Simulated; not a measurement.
**C_O (0) in a 48-atom cell of ScOF (P2_1/c)**

Wanted: the geometry of C_O at charge 0 in ScOF (P2_1/c), and the states that it brings. We take a cell of 48 host atoms with 1 O taken out and 1 C put in.

Main program and level: unnamed code; plane-wave PAW DFT, r2SCAN; relaxation and single points of a defect supercell.

## (1) The starting structure

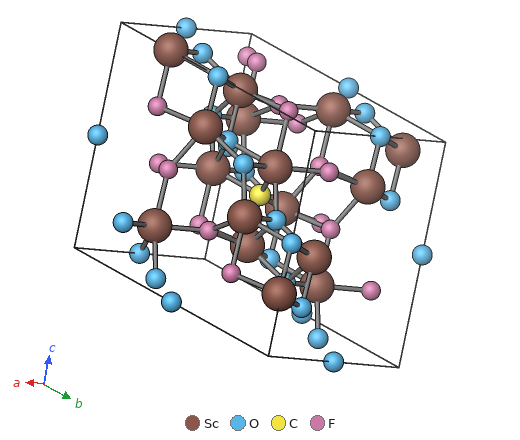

Start, viewed slightly off an axis; scandium brown, oxygen blue, carbon yellow, fluorine pink. Bonds to atoms that aren't drawn are left out. Some periodic images of atoms are drawn too.

The cell holds 48 atoms: 16 Sc, 15 O, 1 C and 16 F. Cell: a = 9.479 Å, b = 8.448 Å, c = 9.479 Å, α = 109.8°, β = 114.3°, γ = 108.8°. It derives from ScOF (space group P2_1/c). Nearest the centre at fractional (0.633, 0.528, 0.649): C32 at 0.00 Å, Sc16 at 2.07 Å, Sc1 at 2.09 Å, Sc12 at 2.09 Å, Sc7 at 2.14 Å, F43 at 2.56 Å, O23 at 2.57 Å, O20 at 2.62 Å.

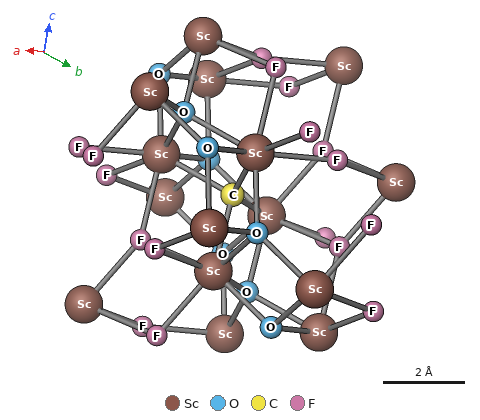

The atoms within 5 Å of the centre.

The host's dielectric constants go in as inputs: principal values (3.32, 3.97, 4.06) for the electrons alone, principal values (9.40, 15.18, 16.21) with the ions, computed on the host (DFPT, PBEsol).

The cell's shortest repeat is 8.4 Å.

## (2) Relaxing the atoms, r2SCAN

Each atom starts 0.08 Å or so off its site in a random direction. Forces are taken at the zone centre alone.

File q0.relax/input.yaml:

```yaml
crystal:
  lattice:
    - [-6.06406847, 5.14493176, 5.15802668]
    - [4.27418269, -5.14493176, 5.16083909]
    - [6.06406847, 5.14493176, -5.15802668]
  atoms:
    - { symbol: Sc, position: [0.38010916, 0.48977511, 0.58218967] }
    - { symbol: Sc, position: [0.38010916, 0.98977511, 0.08218967] }
    - { symbol: Sc, position: [0.88010916, 0.48977511, 0.08218967] }
    - { symbol: Sc, position: [0.88010916, 0.98977511, 0.58218967] }
    - { symbol: Sc, position: [0.09241456, 0.26022489, 0.14033405] }
    - { symbol: Sc, position: [0.09241456, 0.76022489, 0.64033405] }
    - { symbol: Sc, position: [0.59241456, 0.26022489, 0.64033405] }
    - { symbol: Sc, position: [0.59241456, 0.76022489, 0.14033405] }
    - { symbol: Sc, position: [0.11989084, 0.01022489, 0.41781033] }
    - { symbol: Sc, position: [0.11989084, 0.51022489, 0.91781033] }
    - { symbol: Sc, position: [0.61989084, 0.01022489, 0.91781033] }
    - { symbol: Sc, position: [0.61989084, 0.51022489, 0.41781033] }
    - { symbol: Sc, position: [0.40758544, 0.23977511, 0.85966595] }
    - { symbol: Sc, position: [0.40758544, 0.73977511, 0.35966595] }
    - { symbol: Sc, position: [0.90758544, 0.23977511, 0.35966595] }
    - { symbol: Sc, position: [0.90758544, 0.73977511, 0.85966595] }
    - { symbol: O, position: [0.37926122, 0.27820185, 0.64515128] }
    - { symbol: O, position: [0.37926122, 0.77820185, 0.14515128] }
    - { symbol: O, position: [0.87926122, 0.27820185, 0.14515128] }
    - { symbol: O, position: [0.87926122, 0.77820185, 0.64515128] }
    - { symbol: O, position: [0.36694944, 0.47179815, 0.35105937] }
    - { symbol: O, position: [0.36694944, 0.97179815, 0.85105937] }
    - { symbol: O, position: [0.86694944, 0.47179815, 0.85105937] }
    - { symbol: O, position: [0.86694944, 0.97179815, 0.35105937] }
    - { symbol: O, position: [0.12073878, 0.22179815, 0.35484872] }
    - { symbol: O, position: [0.12073878, 0.72179815, 0.85484872] }
    - { symbol: O, position: [0.62073878, 0.22179815, 0.85484872] }
    - { symbol: O, position: [0.62073878, 0.72179815, 0.35484872] }
    - { symbol: O, position: [0.13305056, 0.02820185, 0.64894063] }
    - { symbol: O, position: [0.13305056, 0.52820185, 0.14894063] }
    - { symbol: O, position: [0.63305056, 0.02820185, 0.14894063] }
    - { symbol: O, position: [0.63305056, 0.52820185, 0.64894063] }
    - { symbol: F, position: [0.49334763, 0.30089879, 0.13486309] }
    - { symbol: F, position: [0.49334763, 0.80089879, 0.63486309] }
    - { symbol: F, position: [0.99334763, 0.30089879, 0.63486309] }
    - { symbol: F, position: [0.99334763, 0.80089879, 0.13486309] }
    - { symbol: F, position: [0.3339643, 0.44910121, 0.94244884] }
    - { symbol: F, position: [0.3339643, 0.94910121, 0.44244884] }
    - { symbol: F, position: [0.8339643, 0.44910121, 0.44244884] }
    - { symbol: F, position: [0.8339643, 0.94910121, 0.94244884] }
    - { symbol: F, position: [0.00665237, 0.19910121, 0.86513691] }
    - { symbol: F, position: [0.00665237, 0.69910121, 0.36513691] }
    - { symbol: F, position: [0.50665237, 0.19910121, 0.36513691] }
    - { symbol: F, position: [0.50665237, 0.69910121, 0.86513691] }
    - { symbol: F, position: [0.1660357, 0.05089879, 0.05755116] }
    - { symbol: F, position: [0.1660357, 0.55089879, 0.55755116] }
    - { symbol: F, position: [0.6660357, 0.05089879, 0.55755116] }
    - { symbol: F, position: [0.6660357, 0.55089879, 0.05755116] }
  supercell: [1, 1, 1]
  defects: [{ substitution: { at: 31, symbol: C } }]
basis:
  ecutwfc: 500
  xc_grid: 2
hamiltonian:
  xc: r2scan
kpoints:
  mp_grid: { grid: [1, 1, 1] }
scf:
  occupations: { method: fixed }
  max_iter: 100
output:
  forces: true
  charged_corrections:
    epsilon: [[3.33, 0.0, -0.09], [0.0, 4.06, 0.0], [-0.09, 0.0, 3.96]]
    static_epsilon: [[9.5, 0.0, -0.75], [0.0, 16.21, 0.0], [-0.75, 0.0, 15.08]]
relax:
  f_tol: 0.02
  max_steps: 80
  random_displacement: { amplitude: 0.08, seed: 2769 }
checkpoint:
  write: "../q0.relax.run"
  compress: false
  write_wavefunctions: true
  write_every: 100000
```

Started as:

```
> dft run input.yaml --threads 4 --pin off --max-ram 6594MiB --backend cpu --events-out ev --progress --plain --runs-dir out
```

Numbers of over 12 decimals in the logs are rounded to 6 here.

Output:

```text
[... repeated set-up lines and file paths are left out, and long positions are rounded to six places ...]
Engine: dft, aarch64-unknown-linux-gnu
Pseudopotentials: kind: paw
Pseudopotential: Sc, paw, valence charge 11, recommended cutoff 500 eV (meta_gga), Sc.paw
Pseudopotential: O, paw, valence charge 6, recommended cutoff 500 eV (meta_gga), O.paw
Pseudopotential: C, paw, valence charge 4, recommended cutoff 500 eV (meta_gga), C.paw
Pseudopotential: F, paw, valence charge 7, recommended cutoff 500 eV (meta_gga), F.paw
Functional definition: r2SCAN
  parameter k0 = 0.174
  parameter k1 = 0.065
  parameter a1 = 4.9479
  exchange = r2scan_x(k0 = k0, k1 = k1, a1 = a1)
  correlation = r2scan_c
Crystal: 48 atoms, lattice volume = 548.882 Å³
Basis set: ecut = 500 eV, 13947 PW (Γ), exchange–correlation on 144×128×144 points (8 copies of the dense FFT grid, shifted against one another)
Bands: 239, of which v1, the nominal top of the filled ones, is band 191 counted from 1 (190 counted from 0)
Symmetry: 1 space group operations
k-points: 1
Non-local potential: Sc, projectors of the file, l = 0: 3, l = 1: 2, l = 2: 3, l = 3: 1
Non-local potential: O, projectors of the file, l = 0: 2, l = 1: 2, l = 2: 1
Non-local potential: C, projectors of the file, l = 0: 2, l = 1: 2, l = 2: 1
Non-local potential: F, projectors of the file, l = 0: 2, l = 1: 2, l = 2: 1
PAW form: soft (Blöchl's): semilocal exchange-correlation on the pseudo side does not see the compensation charge
PAW frozen core: Sc, regenerated for the run's functional (the file was generated under x = pbe(κ = 0.804, μ = 0.219515), c = pbe(β = 0.066725))
PAW frozen core: O, regenerated for the run's functional (the file was generated under x = pbe(κ = 0.804, μ = 0.219515), c = pbe(β = 0.066725))
PAW frozen core: C, regenerated for the run's functional (the file was generated under x = pbe(κ = 0.804, μ = 0.219515), c = pbe(β = 0.066725))
PAW frozen core: F, regenerated for the run's functional (the file was generated under x = pbe(κ = 0.804, μ = 0.219515), c = pbe(β = 0.066725))
PAW one-centre angular grid: Sc, 590 points (default); XC on 160 Gauss nodes
PAW one-centre angular grid: O, 302 points (default); XC on 160 Gauss nodes
PAW one-centre angular grid: C, 302 points (default); XC on 239 of its mesh's 2573 points in the sphere
PAW one-centre angular grid: F, 302 points (default); XC on 160 Gauss nodes
Initial density: superposition of atomic densities (neutral atoms: chi_scale 0, normalization atom), corrected by the library's trained network
Initial wavefunctions: pseudopotential atomic-orbital guess
Functional: x = r2scan, c = r2scan; τ floored in thin density (d = 2e-4 eV/Å³)
SCF iter   1: F=—  HF=-56083.271845 eV  |F-HF|=—  |Δ(HF+E_count)|=         —  Δρ=2.32e-2  dr2=3.48e0  dr2_τ=2.13e0  ethr=1.77e-3  ⟨swp⟩=4.0  Hψ=659  notcnv=0  defer=45
[...]
SCF iter   2: F=—  HF=-56083.855857 eV  |F-HF|=—  |Δ(HF+E_count)|=   5.84e-1  Δρ=1.26e-2  dr2=5.55e-1  dr2_τ=9.07e-2  ethr=9.11e-4  ⟨swp⟩=3.0  Hψ=367  notcnv=0  defer=43
SCF iter   3: F=—  HF=-56083.887082 eV  |F-HF|=—  |Δ(HF+E_count)|=   3.12e-2  Δρ=2.18e-2  dr2=1.83e0  dr2_τ=7.79e-2  ethr=1.45e-4  ⟨swp⟩=2.0  Hψ=353  notcnv=0  defer=46  recentre
SCF iter   4: F=—  HF=-56083.820367 eV  |F-HF|=—  |Δ(HF+E_count)|=   6.67e-2  Δρ=7.38e-3  dr2=2.08e-1  dr2_τ=1.08e-2  ethr=1.45e-4  ⟨swp⟩=2.0  Hψ=294  notcnv=0  defer=46
SCF iter   5: F=—  HF=-56083.798843 eV  |F-HF|=—  |Δ(HF+E_count)|=   2.15e-2  Δρ=9.51e-3  dr2=3.27e-1  dr2_τ=1.14e-2  ethr=5.45e-5  ⟨swp⟩=3.0  Hψ=295  notcnv=0  defer=46
SCF iter   6: F=—  HF=-56083.803573 eV  |F-HF|=—  |Δ(HF+E_count)|=   4.73e-3  Δρ=9.85e-3  dr2=3.38e-1  dr2_τ=8.05e-3  ethr=5.45e-5  ⟨swp⟩=2.0  Hψ=199  notcnv=0  defer=46
SCF iter   7: F=—  HF=-56083.797939 eV  |F-HF|=—  |Δ(HF+E_count)|=   5.63e-3  Δρ=8.22e-3  dr2=2.35e-1  dr2_τ=1.96e-3  ethr=5.45e-5  ⟨swp⟩=2.0  Hψ=197  notcnv=0  defer=46
SCF iter   8: F=—  HF=-56083.806194 eV  |F-HF|=—  |Δ(HF+E_count)|=   8.25e-3  Δρ=2.21e-2  dr2=1.67e0  dr2_τ=4.05e-2  ethr=5.45e-5  ⟨swp⟩=2.0  Hψ=197  notcnv=0  defer=46  recentre
SCF iter   9: F=—  HF=-56083.803954 eV  |F-HF|=—  |Δ(HF+E_count)|=   2.24e-3  Δρ=1.64e-2  dr2=9.19e-1  dr2_τ=2.16e-2  ethr=5.45e-5  ⟨swp⟩=1.0  Hψ=196  notcnv=0  defer=46
SCF iter  10: F=—  HF=-56083.796726 eV  |F-HF|=—  |Δ(HF+E_count)|=   7.23e-3  Δρ=5.07e-3  dr2=9.48e-2  dr2_τ=2.05e-3  ethr=5.45e-5  ⟨swp⟩=2.0  Hψ=197  notcnv=0  defer=43
[...]
SCF iter  91: F=—  HF=-56083.794758 eV  |F-HF|=—  |Δ(HF+E_count)|=   4.10e-5  Δρ=2.72e-3  dr2=2.70e-2  dr2_τ=6.57e-4  ethr=6.97e-6  ⟨swp⟩=1.0  Hψ=196  notcnv=0  defer=43
SCF iter  92: F=—  HF=-56083.794946 eV  |F-HF|=—  |Δ(HF+E_count)|=   1.88e-4  Δρ=2.73e-2  dr2=2.72e0  dr2_τ=6.58e-2  ethr=6.97e-6  ⟨swp⟩=1.0  Hψ=196  notcnv=0  defer=43  recentre
SCF iter  93: F=—  HF=-56083.794741 eV  |F-HF|=—  |Δ(HF+E_count)|=   2.05e-4  Δρ=2.72e-3  dr2=2.70e-2  dr2_τ=6.59e-4  ethr=6.97e-6  ⟨swp⟩=1.0  Hψ=196  notcnv=0  defer=43
SCF iter  94: F=—  HF=-56083.794821 eV  |F-HF|=—  |Δ(HF+E_count)|=   8.00e-5  Δρ=4.69e-3  dr2=7.53e-2  dr2_τ=1.60e-3  ethr=6.97e-6  ⟨swp⟩=1.0  Hψ=196  notcnv=0  defer=43  recentre
SCF iter  95: F=—  HF=-56083.795178 eV  |F-HF|=—  |Δ(HF+E_count)|=   3.57e-4  Δρ=2.72e-2  dr2=2.72e0  dr2_τ=6.64e-2  ethr=6.97e-6  ⟨swp⟩=1.0  Hψ=196  notcnv=0  defer=43
SCF iter  96: F=—  HF=-56083.794873 eV  |F-HF|=—  |Δ(HF+E_count)|=   3.05e-4  Δρ=2.76e-3  dr2=2.80e-2  dr2_τ=6.92e-4  ethr=6.97e-6  ⟨swp⟩=1.0  Hψ=196  notcnv=0  defer=43
SCF iter  97: F=—  HF=-56083.794899 eV  |F-HF|=—  |Δ(HF+E_count)|=   2.65e-5  Δρ=3.02e-3  dr2=3.41e-2  dr2_τ=8.00e-4  ethr=6.97e-6  ⟨swp⟩=1.0  Hψ=196  notcnv=0  defer=43
SCF iter  98: F=—  HF=-56083.795492 eV  |F-HF|=—  |Δ(HF+E_count)|=   5.92e-4  Δρ=3.30e-3  dr2=4.07e-2  dr2_τ=9.93e-4  ethr=6.97e-6  ⟨swp⟩=1.0  Hψ=439  notcnv=0
SCF iter  99: F=—  HF=-56083.795488 eV  |F-HF|=—  |Δ(HF+E_count)|=   3.85e-6  Δρ=3.06e-3  dr2=3.49e-2  dr2_τ=8.65e-4  ethr=6.97e-6  ⟨swp⟩=1.0  Hψ=439  notcnv=0
SCF iter 100: F=—  HF=-56083.795470 eV  |F-HF|=—  |Δ(HF+E_count)|=   1.73e-5  Δρ=2.75e-3  dr2=2.79e-2  dr2_τ=6.81e-4  ethr=6.97e-6  ⟨swp⟩=1.0  Hψ=439  notcnv=0
Error: did not converge after 100 iterations: dr2 = 2.79e-2 (threshold 1.00e-5), under the density mixer `msr1`, which `scf.mixing.algorithm: auto` chose by the deck's other keys (type `scf.mixing.algorithm: msr1` to keep it); [...]
```

The job ended after 42 s (4 threads of Arm Neoverse V2, shared host; peak memory 0.95 GiB).

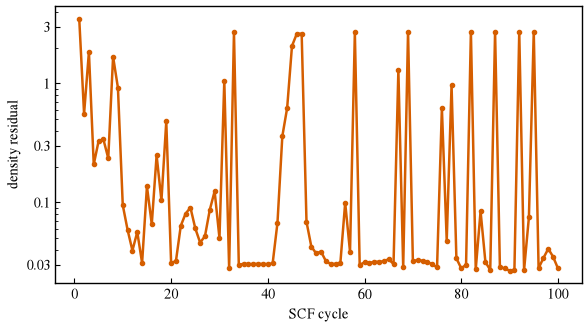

Residual by cycle in this run.

No converged result was reached; the numbers in the log don't describe the system.

After 100 cycles the residual stands at 0.028, against 0.039 at cycle 51 and a least value of 0.027. The cap of 100 cycles in the input ended the loop.

The program's message: “Error: did not converge after 100 iterations: dr2 = 2.79e-2 (threshold 1.00e-5), under the density mixer `msr1`, which `scf.mixing.algorithm: auto` chose by the deck's other keys (type `scf.mixing.alg …”

[end of part 1 of 3]

[Logs are printed without paths, hosts, clocks, repeated set-up lines and the standing remarks that a program may print on its own settings, such as how far it seeks lower states.]

[Hosts, paths, dates, database ids (printed as entryN), source tags and the programs' standing remarks are cut or masked in the printed files.]

[A defect's name tells the site on which it was built; relaxed atoms can leave that site.]

[For some hosts the program warned that the k-mesh of the response run may be too coarse for force constants and the static dielectric constant; such warnings are not shown here.]
